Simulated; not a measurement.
# Charge states of S_F in CaF₂

S on an F site (S_F) in CaF₂ (Fm3̄m), in a supercell of 81 atoms. The total energies were computed with PBEsol. Formation energies are given with chemical potentials of the pure elements. For F that is the F-rich limit. Other conditions shift all charge states alike, by an amount that depends on the compounds of S too. The solid line is the lowest formation energy, dotted lines continue each charge state, and the slope is the charge.

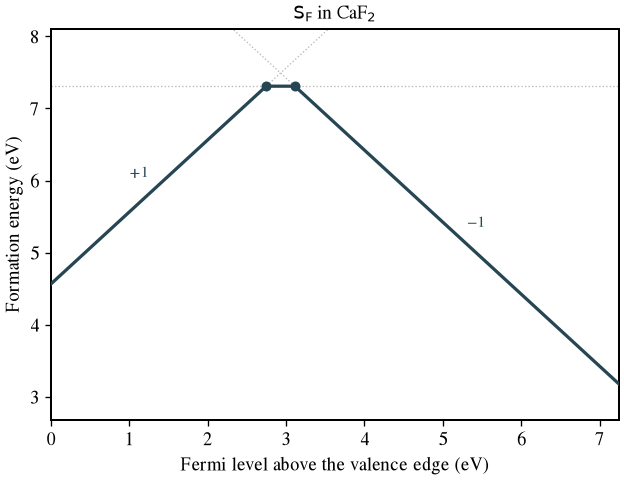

## Questions

1. Which charge state is the lowest with the Fermi level 2.9 eV above the valence edge, and what does the defect cost there?
2. Where is the level ε(+1/0)?
3. Does it act as a donor or an acceptor when the Fermi level is in the middle of the gap?

## Answers

1. 0, at 7.31 eV.
2. 2.75 eV above the valence edge, which is 4.50 eV below the conduction edge.
3. As an acceptor: it is negatively charged.

Charge states from +1 to −1 were run. The corrections for finite cell size reach 0.31 eV. PBEsol gives a gap of 7.25 eV, probably less than the measured one, and it can misplace deep levels by an eV or more. S is taken from the pure element. If one of its compounds is more stable under these conditions, the defect costs more, by the same amount in every charge state.

Wall times in the study that this comes from, which may hold more runs than are used here, all on 4 threads of Arm Neoverse V1, shared host:

| run | level | formula | atoms | charge | k-mesh | cutoff | runs | wall time |
| --- | --- | --- | --- | --- | --- | --- | --- | --- |
| relaxation of atoms | PBEsol | Ca27SF53 | 81 | -1 | 1×1×1 | 420 eV | 1 | 2.2 min |
| relaxation of atoms | PBEsol, spin-polarised | Ca27SF53 | 81 | 0 | 1×1×1 | 420 eV | 1 | 6.7 min |
| relaxation of atoms | PBEsol | Ca27SF53 | 81 | +1 | 1×1×1 | 420 eV | 1 | 4.8 min |
| relaxation of atoms | PBEsol, spin-polarised | Ca27SF53 | 81 | +1 | 1×1×1 | 420 eV | 1 | 7.6 min |
| relaxation of atoms | PBEsol | CaF2 | 3 in the unit cell | 0 | 1×1×1 | 420 eV | 1 | 27 s |
| SCF and bands | PBEsol | CaF2 | 3 | 0 | 9×9×9 | 420 eV | 2 | 1 to 1.1 s each |
| SCF, from a saved state | PBEsol | Ca27SF53 | 81 | -1 | 2×2×2 | 420 eV | 1 | 2.8 min |
| SCF, from a saved state | PBEsol, spin-polarised | Ca27SF53 | 81 | 0 | 2×2×2 | 420 eV | 3 | 7.1 to 9.1 min each |
| SCF and fields at the nuclei, from a saved state | PBEsol, spin-polarised | Ca27SF53 | 81 | 0 | 2×2×2 | 420 eV | 1 | 5.5 min |
| SCF, from a saved state | PBEsol | Ca27SF53 | 81 | +1 | 2×2×2 | 420 eV | 1 | 2.7 min |
| SCF and fields at the nuclei, from a saved state | PBEsol, spin-polarised | Ca27SF53 | 81 | +1 | 2×2×2 | 420 eV | 1 | 6 min |
| SCF | PBEsol | CaF2 | 81 | 0 | 2×2×2 | 420 eV | 1 | 53 s |
| place-levels (post-processing) | PBEsol | Ca27SF53 | 81 | 0 | – | – | 1 | 0.71 s |

Each time is that of one step. Some steps read the files of earlier runs, which need not all be listed here.
